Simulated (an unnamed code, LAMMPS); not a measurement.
**What do other settings change for liquid sulfolane at 280 K (150 atoms)?**

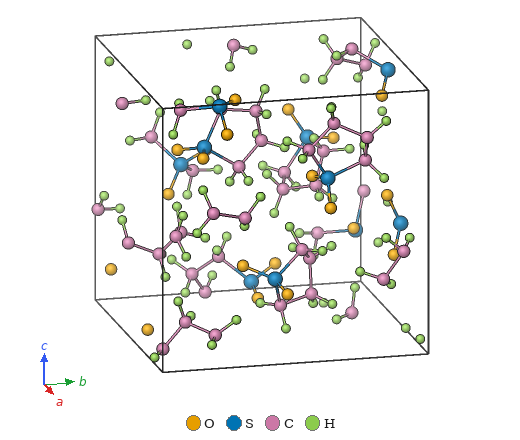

The cell (oxygen orange, sulfur blue, carbon pink, hydrogen green). Bonds to atoms that aren't drawn are left out. Some periodic images of atoms are drawn too.

Density of this cell: 1.26 g/cm³. The cell holds 150 atoms: 20 O, 10 S, 40 C and 80 H. Cell: a = 11.656 Å, b = 11.656 Å, c = 11.656 Å, α = 90.0°, β = 90.0°, γ = 90.0°. 10 sulfolane placed at random, at 1.26 g/cm³; overlaps pushed apart, then 10 ps at 430 K with MMFF94 bonds, angles, torsions, charges and radii (Halgren, J. Comput. Chem. 17, 490 (1996)) in harmonic and 12-6 forms. Snapshot after 20 ps at 280 K and fixed volume.

Geometry: as built.

Reference run: Kohn-Sham DFT, PBE+D4, PAW (set soft_2), plane waves (unnamed code), cutoff 420 eV, Γ point, gaussian smearing of 0.025 eV.

```
r.m.s. force component                           : 0.8263 eV/Å
pressure                                         : 2.824 GPa
gap (highest filled to lowest empty level) : 5.413 eV
SCF cycles                                       : 10
time                                             : 14 s on 8 threads of Intel Xeon Platinum 8175M at 2.50GHz (Skylake/Cascade Lake), shared host
```

Q: Estimate how much each variant changes the results, and its time and memory.
- own harder PAW set (930 eV)
- support functions high
- accuracy high
- cutoff 600 eV
- support functions medium
- dispersion D3(BJ)
- repeat of the reference

Each row is set against the plane-wave reference (Kohn-Sham DFT, PBE+D4, PAW (set soft_2), plane waves; r.m.s. force component 0.826 eV/Å). Energies are set beside the reference only for runs with its functional, potentials and electron count. The program adds a Pulay correction for the finite basis to its stress, so pressure follows the cutoff otherwise than in a code without one. Times are for 8 threads of Intel Xeon Platinum 8175M at 2.50GHz (Skylake/Cascade Lake), shared host. The reference's time includes ELF and grids, which some other runs skip.

| run | Δ force, r.m.s. (meV/Å) | share of r.m.s. force (%) | Δ energy (meV/atom) | Δ pressure (GPa) | Δ gap (eV) | cycles | time | host memory (GiB) |
| --- | --- | --- | --- | --- | --- | --- | --- | --- |
| reference | - | - | - | - | - | 10 | 14 s | 2.0 |
| own harder PAW set (930 eV) | 4.74 | 0.574 | - | -0.015 | -6.0e-4 | 13 | 45 s | 6.1 |
| support functions high | 5.27 | 0.637 | -3.75 | -0.0336 | 2.0e-4 | 19 | 4.8 min | 10 |
| accuracy high | 0.01 | 0.0013 | 0 | 0 | -1.0e-4 | 13 | 14 s | 2.2 |
| cutoff 600 eV | 4.65 | 0.563 | -2.95 | -0.0245 | 3.0e-4 | 10 | 18 s | 3.1 |
| support functions medium | 5.39 | 0.652 | -3.71 | -0.0306 | -1.0e-4 | 14 | 97 s | 3.7 |
| dispersion D3(BJ) | 3.21 | 0.389 | - | -0.0748 | 0 | 10 | 10 s | 2.0 |
| repeat of the reference | 0 | 0 | 0 | 0 | 0 | 10 | 12 s | 2.0 |

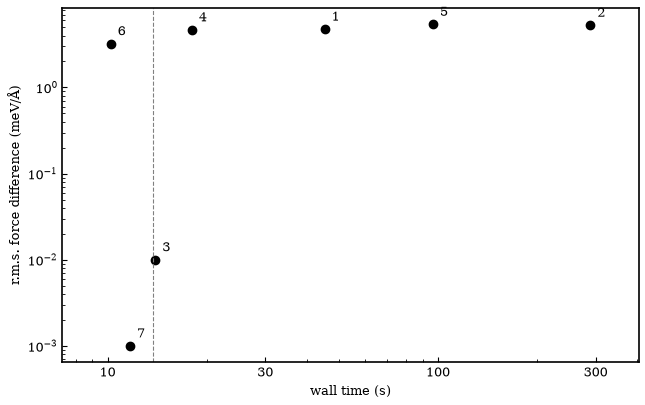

Force difference from the reference against wall time; the dashed line marks the reference's time. Points: 1 own harder PAW set (930 eV); 2 support functions high; 3 accuracy high; 4 cutoff 600 eV; 5 support functions medium; 6 dispersion D3(BJ); 7 repeat of the reference.

Among the changes of functional, dispersion, potentials or spin set against this reference, own harder PAW set (930 eV) moves the forces most, by 4.7 meV/Å r.m.s. (0.57 %). Among numerical settings the force difference runs from 0.01 meV/Å (accuracy high) to 5.4 meV/Å (support functions medium). At 150 atoms the fastest of the runs at a preset level, support functions medium, takes roughly 7.1 times the time of plane waves (whose run also made extra analyses, so the like-for-like ratio is larger), in 14 SCF cycles against 10. In energy the support functions at preset levels lie below plane waves at 420 eV. Their grid holds more waves than that cutoff, so part of the difference is likely the reference's own basis error. 

[Logs are printed without paths, hosts, clocks, repeated set-up lines and the standing remarks that a program may print on its own settings, such as how far it seeks lower states.]

[Hosts, paths, dates, database ids (printed as entryN), source tags and the programs' standing remarks are cut or masked in the printed files.]

[The MMFF94 radii named for the starting cell were scaled by 0.96; in molecules described by MMFF94, hydrogen bound to N, O or S took a small fixed 12-6 site in their place.]
